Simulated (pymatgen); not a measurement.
# Reading strain from powder lines: Sr₂FeSbO₆

Sr₂FeSbO₆ in the monoclinic space group C2/m, a = 9.812 Å, b = 5.668 Å, c = 5.701 Å and β = 125.5° (computed by DFT). Kinematic patterns for Cu Kα radiation (1.5418 Å), computed for this cell and for copies with all axes scaled by −2.0 % and +2.0 %.

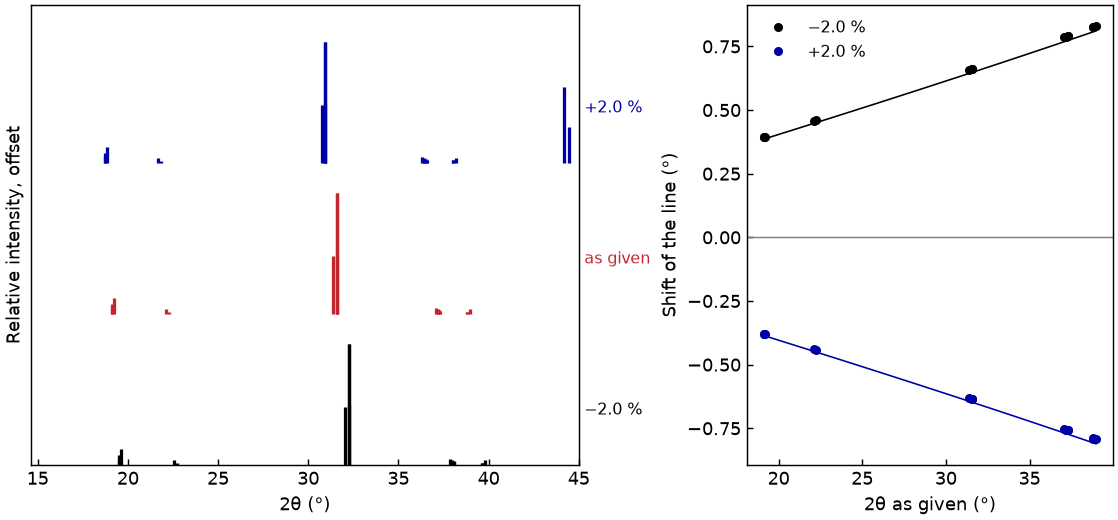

When every axis shrinks by 2.0 %, (001) at 19.12° moves by 0.39° and (220) at 38.97° by 0.83°. Differentiating Bragg's law gives Δ(2θ) = −2 tan θ · Δd/d (the curves on the right), so the same strain shifts lines at high angles most. That's why lattice constants are best taken from them. Whether Sr₂FeSbO₆ takes this structure at room conditions isn't tested here.

Run times and hardware (pymatgen, X-ray powder pattern, Sr2FeSbO6): 3 runs, 1.3 s each, on 1 thread of Arm Neoverse V2, shared host.
